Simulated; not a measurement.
# Atomic motion in the optical modes of ScAl₃

ScAl₃ in the cubic space group Pm3̄m. Drawn are two of the zone-centre modes. The arrows give direction and relative size of each atom's displacement. Modes computed with PBEsol by linear response on a 2 × 2 × 2 mesh of wavevectors (a plane-wave cutoff of 420 eV and 10 × 10 × 10 k-points), at the computed lattice constants.

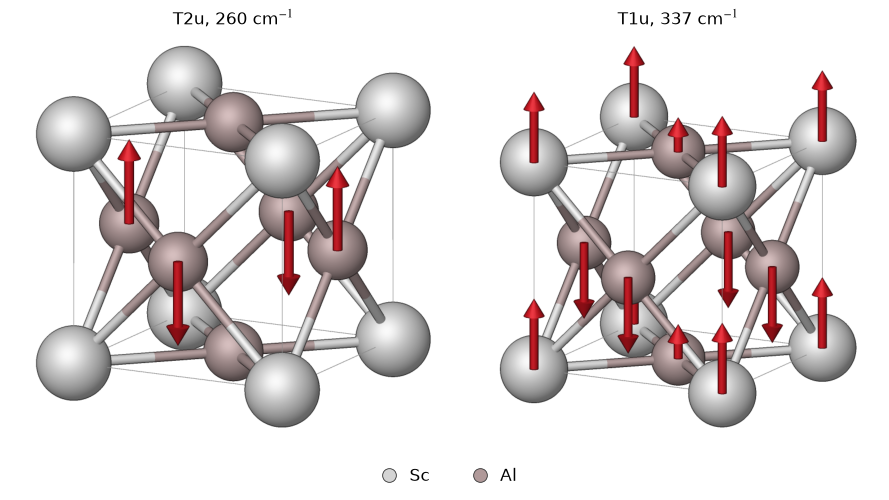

- The T2u mode at 260 cm⁻¹ is threefold, so the motion can also point elsewhere; in it only Al atoms move.
- The T1u mode at 337 cm⁻¹ is threefold, so the motion can also point elsewhere; in it Al has 61 % of the kinetic energy.

Run time: 58 s on 8 threads of Arm Neoverse V1, shared host (DFPT phonons, PBEsol, ScAl3, 4 atoms, k-mesh 10×10×10, cutoff 420 eV, q-mesh 2×2×2).
